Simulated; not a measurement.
# Electron bands of CaH₂O₂

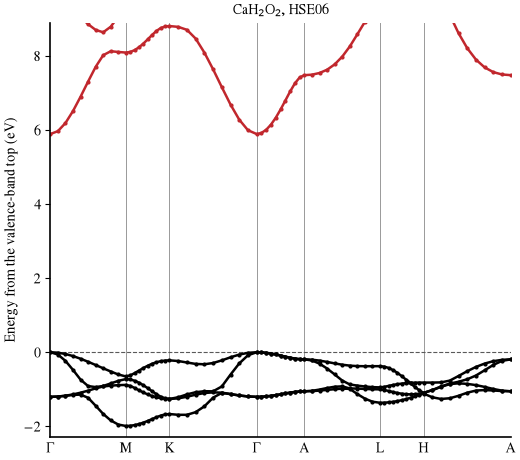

Portlandite (CaH₂O₂) in the trigonal space group P3̄m1; a = 3.589 Å and c = 4.911 Å. These bands were calculated with the HSE06 functional (a plane-wave cutoff of 420 eV and 6 × 6 × 4 k-points). Dots are the computed points. Zero is the top of the valence band.

Both band edges lie at Γ on this path. The smallest gap on the path, 5.89 eV, is a vertical one to within 0.01 eV. The top valence bands (4 of them) reach down to −2.0 eV.

| point | highest filled (eV) | lowest empty (eV) | difference (eV) |
| --- | --- | --- | --- |
| Γ | 0.00 | 5.89 | 5.89 |
| M | −0.65 | 8.09 | 8.74 |
| K | −0.22 | 8.80 | 9.02 |
| A | −0.19 | 7.48 | 7.67 |
| L | −0.38 | 9.01 | 9.39 |
| H | −0.82 | 10.20 | 11.02 |

Some of these levels lie outside the frame of the plot.

The run (SCF and bands, HSE06, CaH2O2, 5 atoms, k-mesh 6×6×4, cutoff 420 eV) took 72 s on 8 threads of Arm Neoverse V2, shared host.
